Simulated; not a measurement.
# Sb5Mo: from a guess to a relaxed structure, part 2 of 3

The task: take a trial cell of Sb5Mo to zero force and stress.

DFT PBE, scalar-relativistic, plane waves, PAW.

**3. A loose first relaxation**

File input.yaml:

```yaml
crystal:
  lattice:
    - [3.34642741, 0.0, 0.0]
    - [-1.67321371, 2.89809115, 0.0]
    - [0.0, 0.0, 16.26611618]
  atoms:
    - { symbol: Sb, position: [0.66666667, 0.33333333, 0.83533365] }
    - { symbol: Sb, position: [0.0, 0.0, 0.66764224] }
    - { symbol: Sb, position: [0.66666667, 0.33333333, 0.5] }
    - { symbol: Sb, position: [0.0, 0.0, 0.33235776] }
    - { symbol: Sb, position: [0.66666667, 0.33333333, 0.16466635] }
    - { symbol: Mo, position: [0.0, 0.0, 0.0] }
basis:
  ecutwfc: 420
kpoints:
  mp_grid: { grid: [6, 6, 1] }
hamiltonian:
  xc: pbe
scf:
  occupations: { method: gaussian, width: 0.1 }
  lower_state_search: "off"
output:
  forces: true
  stress: true
  eigenvalues: true
relax:
  adjacent_minimum: "off"
  f_tol: 0.04
  max_steps: 70
  cell: { stress_tol: 0.4 }
```

Command:

```bash
> dft run input.yaml --threads 1 --pin off --max-ram 2560MiB --backend cpu --events-out ev --progress --plain --runs-dir out
```

What it wrote:

```text
Warning: RAYON_NUM_THREADS=1 ignored (pool sized by the plan → 1); use --threads N
Engine: dft, x86_64-unknown-linux-gnu
Pseudopotentials: kind: paw
Pseudopotential: Sb, paw, valence charge 15, recommended cutoff 420 eV (normal), Sb.paw
Pseudopotential: Mo, paw, valence charge 14, recommended cutoff 420 eV (normal), Mo.paw
Functional definition: PBE
  parameter kappa = 0.804
  parameter beta = 0.06672455060314922
  exchange = pbe_x(kappa = kappa, mu = beta*pi^2/3)
  correlation = pbe_c(beta = beta)
Crystal: 6 atoms, lattice volume = 157.753 Å³
Basis set: ecut = 420 eV, 3103 PW (Γ), exchange–correlation on 48×48×240 points (8 copies of the dense FFT grid, shifted against one another)
Bands: 54, of which v1, the nominal top of the filled ones, is band 45 counted from 1 (44 counted from 0)
Symmetry: 12 space group operations
Space group: P-6m2 (ITA 187), of the structure as read, at distance tolerance 5.4e-5 Å
k-points: 7 of 36 (time reversal used)
Non-local potential: Sb, projectors of the file, l = 0: 2, l = 1: 2, l = 2: 2, l = 3: 2
Non-local potential: Mo, projectors of the file, l = 0: 3, l = 1: 2, l = 2: 2, l = 3: 1
PAW form: soft (Blöchl's): semilocal exchange-correlation on the pseudo side does not see the compensation charge
PAW one-centre angular grid: Sb, 590 points (default); XC on 64 Gauss nodes
PAW one-centre angular grid: Mo, 590 points (default); XC on 64 Gauss nodes
Initial density: superposition of atomic densities (neutral atoms: chi_scale 0, normalization atom), corrected by the library's trained network
Initial wavefunctions: pseudopotential atomic-orbital guess
Functional: x = pbe(κ = 0.804, μ = 0.2195149727645171), c = pbe(β = 0.06672455060314922)
SCF iter   1: F=—  HF=-37375.151375 eV  |F-HF|=—  |Δ(HF+E_count)|=         —  Δρ=8.86e-3  dr2=9.43e-1  ethr=1.77e-3  ⟨swp⟩=8.0  Hψ=1476  notcnv=0
preconditioner: auto → Kerker (q_TF=auto, 2.480 Å⁻¹)  [metal: Δε(μ)=0.016 eV  Ē_g=6.470 eV  σ=0.100 eV  W_gap=0.09  n_scr=54 (ndim 8)  ℏωp=16.5 eV  f_vac=0.000  D(μ)=8.87/eV (n_scr^D=94)]
SCF iter   2: F=—  HF=-37375.139593 eV  |F-HF|=—  |Δ(HF+E_count)|=   1.18e-2  Δρ=4.17e-3  dr2=2.70e-1  ethr=1.06e-3  ⟨swp⟩=1.0  Hψ=441  notcnv=0
SCF iter   3: F=—  HF=-37375.134875 eV  |F-HF|=—  |Δ(HF+E_count)|=   4.72e-3  Δρ=8.90e-4  dr2=1.98e-2  ethr=3.03e-4  ⟨swp⟩=1.0  Hψ=361  notcnv=0
SCF iter   4: F=—  HF=-37375.134395 eV  |F-HF|=—  |Δ(HF+E_count)|=   4.80e-4  Δρ=3.46e-4  dr2=1.35e-3  ethr=2.22e-5  ⟨swp⟩=1.0  Hψ=361  notcnv=0
SCF iter   5: F=—  HF=-37375.134304 eV  |F-HF|=—  |Δ(HF+E_count)|=   9.11e-5  Δρ=1.09e-4  dr2=4.24e-5  ethr=1.52e-6  ⟨swp⟩=1.4  Hψ=364  notcnv=0
SCF iter   6: F=—  HF=-37375.134261 eV  |F-HF|=—  |Δ(HF+E_count)|=   4.36e-5  Δρ=2.37e-5  dr2=3.65e-6  ethr=4.76e-8  ⟨swp⟩=2.0  Hψ=447  notcnv=0
SCF iter   7: F=—  HF=-37375.134261 eV  |F-HF|=—  |Δ(HF+E_count)|=   1.28e-7  Δρ=7.50e-6  dr2=2.12e-7  ethr=4.10e-9  ⟨swp⟩=2.0  Hψ=411  notcnv=0
SCF iter   8: F=-37375.134260 eV  HF=-37375.134261 eV  |F-HF|=1.18e-8  |Δ(HF+E_count)|=   2.52e-8  Δρ=2.11e-6  dr2=1.74e-8  ethr=1.12e-10  ⟨swp⟩=8.4  Hψ=1367  notcnv=0
SCF 1 converged in 8 iterations: F = -37375.134260 eV  dr2 = 1.74e-8
relax step   1: F+E_penalty+E_count = -37375.13426050 eV  Δ(F+E_penalty+E_count) = +0.000e0 eV  max|allowed force component| = 1.944e0 eV/Å  Δτ_max = 0.0000 Å  P = -5.428 GPa  Ω = 157.753 Å³  (8 SCF iters, dr2 threshold 1.00e-7 eV, accepted)
Crystal: 6 atoms, lattice volume = 149.920 Å³
Basis set: ecut = 420 eV, 2993 PW (Γ), exchange–correlation on 48×48×240 points (8 copies of the dense FFT grid, shifted against one another)
Initial density: handed on by an earlier stage of this run
Initial wavefunctions: those handed on with the density
iter 1 solved again at ethr=6.85e-4 eV; its pass at ethr=3.10e-3 eV (dr2=6.10e-1 eV) is discarded
SCF iter   1: F=—  HF=-37376.110855 eV  |F-HF|=—  |Δ(HF+E_count)|=         —  Δρ=6.29e-3  dr2=6.05e-1  ethr=6.85e-4  ⟨swp⟩=1.0  Hψ=2035  notcnv=0
preconditioner: auto → Kerker (q_TF=auto, 2.501 Å⁻¹)  [metal: Δε(μ)=0.094 eV  Ē_g=6.816 eV  σ=0.100 eV  W_gap=0.49  n_scr=54 (ndim 8)  ℏωp=16.9 eV  f_vac=0.000  D(μ)=4.54/eV (n_scr^D=28)]
SCF iter   2: F=—  HF=-37376.100254 eV  |F-HF|=—  |Δ(HF+E_count)|=   1.06e-2  Δρ=3.50e-3  dr2=2.07e-1  ethr=6.80e-4  ⟨swp⟩=1.0  Hψ=378  notcnv=0
SCF iter   3: F=—  HF=-37376.093988 eV  |F-HF|=—  |Δ(HF+E_count)|=   6.27e-3  Δρ=7.83e-4  dr2=1.79e-3  ethr=2.32e-4  ⟨swp⟩=1.0  Hψ=378  notcnv=0
SCF iter   4: F=—  HF=-37376.093714 eV  |F-HF|=—  |Δ(HF+E_count)|=   2.74e-4  Δρ=2.66e-4  dr2=7.17e-4  ethr=2.01e-6  ⟨swp⟩=2.0  Hψ=680  notcnv=0
SCF iter   5: F=—  HF=-37376.093693 eV  |F-HF|=—  |Δ(HF+E_count)|=   2.16e-5  Δρ=1.80e-4  dr2=1.77e-4  ethr=8.06e-7  ⟨swp⟩=1.0  Hψ=378  notcnv=0
SCF iter   6: F=—  HF=-37376.093654 eV  |F-HF|=—  |Δ(HF+E_count)|=   3.86e-5  Δρ=4.64e-5  dr2=1.30e-5  ethr=1.99e-7  ⟨swp⟩=1.0  Hψ=378  notcnv=0
SCF iter   7: F=-37376.093653 eV  HF=-37376.093653 eV  |F-HF|=2.23e-7  |Δ(HF+E_count)|=   5.42e-7  Δρ=9.32e-6  dr2=3.26e-7  ethr=6.74e-10  ⟨swp⟩=5.0  Hψ=1538  notcnv=0
SCF 2 converged in 7 iterations: F = -37376.093653 eV  dr2 = 3.26e-7
relax step   2: F+E_penalty+E_count = -37376.09365325 eV  Δ(F+E_penalty+E_count) = -9.594e-1 eV  max|allowed force component| = 1.741e0 eV/Å  Δτ_max = 0.1985 Å  P = -2.665 GPa  Ω = 149.920 Å³  energy of the carried Pulay correction = +1.821e-3 eV  (7 SCF iters, dr2 threshold 6.00e-7 eV, accepted)
Crystal: 6 atoms, lattice volume = 146.180 Å³
Basis set: ecut = 420 eV, 2909 PW (Γ), exchange–correlation on 48×48×240 points (8 copies of the dense FFT grid, shifted against one another)
SCF iter   1: F=—  HF=-37376.797365 eV  |F-HF|=—  |Δ(HF+E_count)|=         —  Δρ=1.44e-2  dr2=2.85e0  ethr=3.10e-3  ⟨swp⟩=9.0  Hψ=1617  notcnv=0
preconditioner: auto → Resta (q_TF=auto, 2.512 Å⁻¹)  ε∞=6.9  [insulator: Δε(μ)=0.097 eV  Ē_g=7.050 eV  σ=0.100 eV  W_gap=0.51  n_scr=42 (ndim 8)  ℏωp=17.1 eV  f_vac=0.000  D(μ)=5.09/eV (n_scr^D=42)  ε∞_Penn≈6.9]
SCF iter   2: F=—  HF=-37376.704345 eV  |F-HF|=—  |Δ(HF+E_count)|=   9.30e-2  Δρ=4.66e-3  dr2=1.70e-1  ethr=3.10e-3  ⟨swp⟩=1.0  Hψ=441  notcnv=0  defer=1
preconditioner: auto → Kerker (q_TF=auto, 2.512 Å⁻¹)  [metal: Δε(μ)=0.055 eV  Ē_g=7.055 eV  σ=0.100 eV  W_gap=0.30  n_scr=42 (ndim 8)  ℏωp=17.1 eV  f_vac=0.000  D(μ)=5.30/eV (n_scr^D=54)]
SCF iter   3: F=—  HF=-37376.699085 eV  |F-HF|=—  |Δ(HF+E_count)|=   5.26e-3  Δρ=1.58e-3  dr2=3.52e-2  ethr=1.91e-4  ⟨swp⟩=1.0  Hψ=362  notcnv=0  defer=10
SCF iter   4: F=—  HF=-37376.697637 eV  |F-HF|=—  |Δ(HF+E_count)|=   1.45e-3  Δρ=1.13e-3  dr2=1.44e-2  ethr=3.95e-5  ⟨swp⟩=1.4  Hψ=365  notcnv=0  defer=10
SCF iter   5: F=—  HF=-37376.697264 eV  |F-HF|=—  |Δ(HF+E_count)|=   3.73e-4  Δρ=6.67e-4  dr2=6.14e-3  ethr=1.62e-5  ⟨swp⟩=1.0  Hψ=362  notcnv=0  defer=10
SCF iter   6: F=—  HF=-37376.697075 eV  |F-HF|=—  |Δ(HF+E_count)|=   1.89e-4  Δρ=1.66e-4  dr2=3.22e-4  ethr=6.89e-6  ⟨swp⟩=1.0  Hψ=362  notcnv=0  defer=10
SCF iter   7: F=—  HF=-37376.697000 eV  |F-HF|=—  |Δ(HF+E_count)|=   7.52e-5  Δρ=1.82e-5  dr2=4.48e-6  ethr=3.62e-7  ⟨swp⟩=1.0  Hψ=376  notcnv=0  defer=10
SCF iter   8: F=-37376.696999 eV  HF=-37376.696999 eV  |F-HF|=1.27e-7  |Δ(HF+E_count)|=   6.80e-8  Δρ=5.48e-6  dr2=1.80e-7  ethr=6.74e-10  ⟨swp⟩=10.7  Hψ=1487  notcnv=0
SCF 3 converged in 8 iterations: F = -37376.696999 eV  dr2 = 1.80e-7
relax step   3: F+E_penalty+E_count = -37376.69699936 eV  Δ(F+E_penalty+E_count) = -6.033e-1 eV  max|allowed force component| = 8.893e-1 eV/Å  Δτ_max = 0.1936 Å  P = +0.239 GPa  Ω = 146.180 Å³  energy of the carried Pulay correction = +2.723e-3 eV  (8 SCF iters, dr2 threshold 6.00e-7 eV, accepted)
[... 13 lines left out ...]
relax step   4: F+E_penalty+E_count = -37376.89747153 eV  Δ(F+E_penalty+E_count) = -2.005e-1 eV  max|allowed force component| = 4.198e-1 eV/Å  Δτ_max = 0.1939 Å  P = +3.096 GPa  Ω = 146.336 Å³  energy of the carried Pulay correction = +2.685e-3 eV  (8 SCF iters, dr2 threshold 6.00e-7 eV, accepted)
[... 11 lines left out ...]
relax step   5: F+E_penalty+E_count = -37376.93501739 eV  Δ(F+E_penalty+E_count) = -3.755e-2 eV  max|allowed force component| = 1.888e-1 eV/Å  Δτ_max = 0.0236 Å  P = -0.062 GPa  Ω = 151.116 Å³  energy of the carried Pulay correction = +1.537e-3 eV  (7 SCF iters, dr2 threshold 6.00e-7 eV, accepted)
[... 11 lines left out ...]
relax step   6: F+E_penalty+E_count = -37376.94843499 eV  Δ(F+E_penalty+E_count) = -1.342e-2 eV  max|allowed force component| = 5.137e-2 eV/Å  Δτ_max = 0.0339 Å  P = +0.112 GPa  Ω = 151.170 Å³  energy of the carried Pulay correction = +1.524e-3 eV  (6 SCF iters, dr2 threshold 6.00e-7 eV, accepted)
[... 10 lines left out ...]
relax step   7: F+E_penalty+E_count = -37376.94974745 eV  Δ(F+E_penalty+E_count) = -1.312e-3 eV  max|allowed force component| = 2.195e-2 eV/Å  Δτ_max = 0.0127 Å  P = -0.036 GPa  Ω = 152.006 Å³  energy of the carried Pulay correction = +1.327e-3 eV  (6 SCF iters, dr2 threshold 1.65e-7 eV, accepted)
Basis set: ecut = 420 eV, 2991 PW (Γ), exchange–correlation on 48×48×216 points (8 copies of the dense FFT grid, shifted against one another)
Initial wavefunctions: pseudopotential atomic-orbital guess (no wavefunctions were taken with the density)
iter 1 solved again at ethr=1.28e-7 eV; its pass at ethr=3.10e-3 eV (dr2=1.14e-4 eV) is discarded
SCF iter   1: F=—  HF=-37376.948389 eV  |F-HF|=—  |Δ(HF+E_count)|=         —  Δρ=5.93e-5  dr2=6.70e-7  ethr=1.28e-7  ⟨swp⟩=3.1  Hψ=2418  notcnv=0
preconditioner: auto → Kerker (q_TF=auto, 2.495 Å⁻¹)  [metal: Δε(μ)=0.033 eV  Ē_g=6.996 eV  σ=0.100 eV  W_gap=0.18  n_scr=54 (ndim 8)  ℏωp=16.8 eV  f_vac=0.000  D(μ)=7.14/eV (n_scr^D=68)]
SCF iter   2: F=—  HF=-37376.948402 eV  |F-HF|=—  |Δ(HF+E_count)|=   1.35e-5  Δρ=3.14e-5  dr2=1.96e-7  ethr=7.52e-10  ⟨swp⟩=2.1  Hψ=678  notcnv=0
SCF iter   3: F=—  HF=-37376.948403 eV  |F-HF|=—  |Δ(HF+E_count)|=   1.12e-6  Δρ=1.85e-6  dr2=8.74e-9  ethr=2.20e-10  ⟨swp⟩=2.0  Hψ=688  notcnv=0
iter 4 did not close the SCF: its close was put off for the readings that it lacked (scf_convergence_deferred on its scf_iter line)
SCF iter   4: F=-37376.948403 eV  HF=-37376.948403 eV  |F-HF|=1.70e-9  |Δ(HF+E_count)|=  9.60e-10  Δρ=4.94e-7  dr2=2.08e-9  ethr=9.82e-12  ⟨swp⟩=1.7  Hψ=390  notcnv=0
iter 5 did not close the SCF: its close was put off for the readings that it lacked (scf_convergence_deferred on its scf_iter line)
SCF iter   5: F=-37376.948403 eV  HF=-37376.948403 eV  |F-HF|=7.20e-10  |Δ(HF+E_count)|=  1.46e-10  Δρ=2.25e-7  dr2=8.11e-10  ethr=2.34e-12  ⟨swp⟩=1.9  Hψ=459  notcnv=0
SCF iter   6: F=-37376.948403 eV  HF=-37376.948403 eV  |F-HF|=5.09e-11  |Δ(HF+E_count)|=  6.55e-11  Δρ=7.35e-8  dr2=5.63e-11  ethr=1.00e-12  ⟨swp⟩=3.0  Hψ=1085  notcnv=0
SCF 8 converged in 6 iterations: F = -37376.948403 eV  dr2 = 5.63e-11
relax step   8: F+E_penalty+E_count = -37376.94840312 eV  Δ(F+E_penalty+E_count) = +1.344e-3 eV  max|allowed force component| = 2.191e-2 eV/Å  Δτ_max = 0.0000 Å  P = -0.033 GPa  Ω = 152.006 Å³  stress off target by 1.64e-1 GPa  SCF on the basis re-selected at this cell (its energy is not comparable with the rows above)  (6 SCF iters)
basis re-selected at this cell: Δ(F+E_penalty+E_count) = +1.344e-3 eV, ΔP = +0.003 GPa vs the last step (what re-selecting the basis moved, of the pressure what is left beyond the Pulay correction that the steps carried, after the strain that the cell walked since its last selection, with what the two solves' SCF thresholds leave and, on support functions, any second-order correction that the steps lacked; it is no measure of the basis error at this ecutwfc). The dense FFT grid was sized anew with the basis: this SCF ran on 24×24×108 points, the steps before it on 24×24×120, so part of this shift can come from that change (see relax.cell in the input reference). This SCF's stress stands 1.64e-1 GPa from its target on what of the cell is left free (relax.cell.stress_tol is 4.00e-1 GPa) and its largest allowed force component is 2.19e-2 eV/Å (relax.f_tol is 4.00e-2 eV/Å): within both
SCF converged after 6 iterations
Free energy (F): -37376.948403 eV
Harris-Foulkes:  -37376.948403 eV  (|F-HF|=5.09e-11)
Internal energy: -37376.912724 eV  (E = F + TS)
E sigma→0 (E₀):  -37376.930564 eV
Entropy (-TS):   -0.035679 eV (-5.946 meV/atom)
Fermi energy:    12.265308 eV
--- Per-component energies (eV) ---
  E_band       = -836.446592
  E_kinetic    = 1475.287520
  E_local      = -8906.045275  (includes V_loc(G=0)·N_el)
  E_nonlocal   = 1954.197394
  E_hartree    = 3982.009930
  E_xc         = -875.745485
  E_vxc        = -710.324282  (∫ρ·V_xc dr)
  E_paw        = -26076.885677  (= ΣΔE_a)
  E_vpaw       = -2613.581835  (= ΣTr[D̂ρ^β])
  E_aug_tail   = 0.000037  (compensation charges beyond the density's cutoff)
  E_ewald      = -8929.731168
  E_smearing   = -0.035679  (= −TS)
  E_closure    = 0.000000  (closes the sum)
  Σ components = -37376.948403   (vs F -37376.948403, Δ=0.00e0)
--- Forces (eV/Å), atoms counted from 1 ---
  atom   1  Sb    -0.00000000    -0.00000000     0.00988147
  atom   2  Sb    -0.00000000    -0.00000000    -0.02191214
  atom   3  Sb    -0.00000000    -0.00000000     0.00000000
  atom   4  Sb    -0.00000000    -0.00000000     0.02191214
  atom   5  Sb    -0.00000000    -0.00000000    -0.00988147
  atom   6  Mo    -0.00000000    -0.00000000     0.00000000
  max |Σ_I F_I| component: 1.39e-16 eV/Å
--- Stress (GPa, compression-positive) ---
       -0.131433       0.000000       0.000000
        0.000000      -0.131433       0.000000
        0.000000       0.000000       0.163539
  P = ⅓ Tr σ = -0.0331 GPa (-0.331 kbar)
--- Band table (eV; the first three rows and the last of 7) ---
  k-point 0: bands = ["-48.3942", "-22.4706", "-22.4439", "-22.4439", "-17.2488", "-17.2488", "-17.2367", "-17.1970", "-17.1970", "-16.9718", "-16.9718", "-16.9706", "-16.9706", "-16.9672", "-16.9669", "-16.9251", "-16.9251", "-16.9238", "-16.9238", "-16.5437", "-16.5437", "-16.5397", "-16.5397", "-16.4440", "-16.4367", "-16.4311", "-16.4311", "-16.4282", "-16.4282", "-0.5830", "0.5276", "0.5451", "1.6188", "2.5040", "7.2140", "7.2802", "10.3675", "10.9471", "11.2847", "11.2847", "12.2439", "12.2439", "12.7488", "15.8799", "15.8799", "16.0612", "16.7376", "16.7376", "17.2287", "17.2287", "17.5041", "17.5041", "17.7074", "17.7074"]
  k-point 1: bands = ["-48.3900", "-22.4924", "-22.4645", "-22.4559", "-17.2524", "-17.2312", "-17.2257", "-17.2053", "-17.1992", "-16.9757", "-16.9752", "-16.9544", "-16.9542", "-16.9535", "-16.9532", "-16.9321", "-16.9316", "-16.9271", "-16.9251", "-16.5438", "-16.5425", "-16.5255", "-16.5221", "-16.4368", "-16.4359", "-16.4331", "-16.4319", "-16.4290", "-16.4255", "-0.0949", "0.9949", "1.0371", "2.0259", "2.9473", "7.7047", "7.7238", "10.5689", "10.5918", "10.7399", "11.7091", "11.8821", "12.2303", "12.4823", "12.8607", "13.8334", "14.6380", "14.8384", "15.2012", "15.4026", "15.7416", "16.3407", "16.4761", "17.1663", "17.3100"]
  k-point 2: bands = ["-48.3816", "-22.5881", "-22.4797", "-22.4525", "-17.2625", "-17.2215", "-17.2037", "-17.2015", "-17.1958", "-16.9855", "-16.9849", "-16.9474", "-16.9459", "-16.9312", "-16.9277", "-16.9269", "-16.9248", "-16.9194", "-16.9190", "-16.5506", "-16.5466", "-16.4894", "-16.4869", "-16.4529", "-16.4444", "-16.4369", "-16.4303", "-16.4061", "-16.4019", "1.3266", "2.3241", "2.4128", "3.1490", "4.0883", "8.2124", "8.4465", "8.6186", "9.3743", "9.3804", "9.8317", "10.8549", "11.1456", "11.2447", "11.7396", "12.7515", "12.8454", "13.2704", "14.3208", "14.3971", "14.4823", "14.9294", "15.9429", "16.0331", "16.8677"]
  k-point 6: bands = ["-48.3752", "-22.5822", "-22.5753", "-22.4435", "-17.2214", "-17.2197", "-17.2134", "-17.2113", "-17.1983", "-16.9478", "-16.9471", "-16.9436", "-16.9405", "-16.9357", "-16.9353", "-16.9351", "-16.9344", "-16.9222", "-16.9196", "-16.5076", "-16.5045", "-16.5041", "-16.4992", "-16.4547", "-16.4523", "-16.4427", "-16.4368", "-16.3939", "-16.3911", "4.0025", "4.2592", "4.2812", "4.3002", "4.5401", "7.9219", "7.9899", "8.0357", "8.2902", "8.7388", "8.9322", "9.2836", "9.2842", "9.3355", "10.6516", "10.7495", "10.7928", "12.2812", "12.3061", "13.5252", "13.5488", "13.6736", "14.5865", "15.1039", "16.9686"]
--- Relaxed structure (7 steps of the walk, 7 accepted, 1 SCFs on fresh bases) ---
  F+E_penalty+E_count = -37376.94840312 eV   max|allowed force component| = 2.191e-2 eV/Å   (the final SCF, on the basis selected at the relaxed cell)
  cell:  # Å, volume = 152.0063 Å³
    - [3.3649960776609134, 2.9027692790468886e-9, 0.0]
    - [-1.682498041344329, 2.91417208543796, 0.0]
    - [0.0, 0.0, 15.501070731505166]
  atoms:
    - { symbol: Sb, position: [0.6666666666666665, 0.33333333333333326, 0.8712017496585109] }
    - { symbol: Sb, position: [-9.25185860747469e-18, -1.8503717008154225e-17, 0.6706945265323766] }
    - { symbol: Sb, position: [0.6666666666666665, 0.33333333333333326, 0.4999999999999999] }
    - { symbol: Sb, position: [-9.25185860747469e-18, -1.8503717008154225e-17, 0.32930547346762323] }
    - { symbol: Sb, position: [0.6666666666666665, 0.33333333333333326, 0.1287982503414889] }
    - { symbol: Mo, position: [-9.25185860747469e-18, -1.8503717008154225e-17, -5.532284370804047e-19] }
```

Run time: 28 s. Hardware: 1 thread of Intel Xeon Platinum 8488C (Sapphire Rapids), shared host; peak memory 0.48 GiB.

The steps of the relaxation:

| step | E - E(step 1) (eV/cell) | largest force component (eV/Å) | pressure (GPa) | volume (Å³) |
| --- | --- | --- | --- | --- |
| 1 | 0.0000 | 1.9437 | -5.43 | 157.75 |
| 2 | -0.9594 | 1.7406 | -2.67 | 149.92 |
| 3 | -1.5627 | 0.8893 | 0.24 | 146.18 |
| 4 | -1.7632 | 0.4198 | 3.10 | 146.34 |
| 5 | -1.8008 | 0.1888 | -0.06 | 151.12 |
| 6 | -1.8142 | 0.0514 | 0.11 | 151.17 |
| 7 | -1.8155 | 0.0219 | -0.04 | 152.01 |
| 8 | -1.8141 | 0.0219 | -0.03 | 152.01 |

Step 1 is the start. Step 8 repeats the geometry before it on a plane-wave basis chosen anew for that cell, so its energy need not be comparable with the rows above.

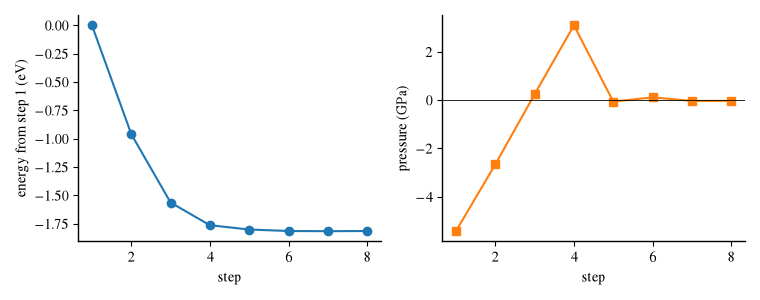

Energy and pressure along the relaxation.

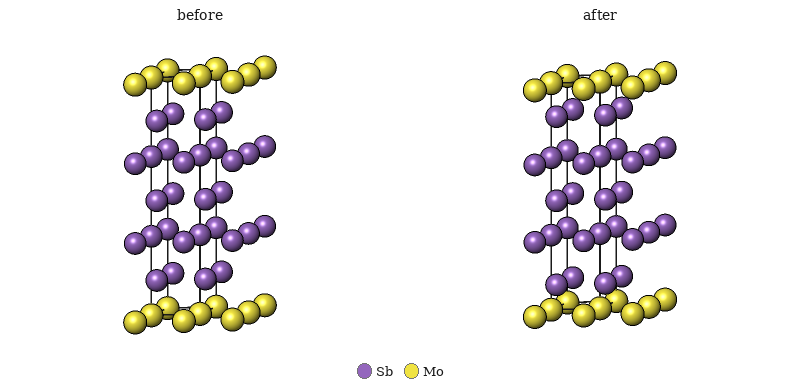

Before and after, at one scale.

|  | before | after | change |
| --- | --- | --- | --- |
| a (Å) | 3.346 | 3.365 | +0.6 % |
| b (Å) | 3.346 | 3.365 | +0.6 % |
| c (Å) | 16.266 | 15.501 | -4.7 % |
| volume (Å³/atom) | 26.29 | 25.33 | -3.6 % |
| shortest distance (Å) | 3.303 | 2.786 | -15.6 % |
| space group (0.01 Å) | P-6m2 | P-6m2 | same |

The run keeps the 12 symmetry operations of the start, so it could not have lowered the symmetry.

(Part 2 of 3 ends here.)
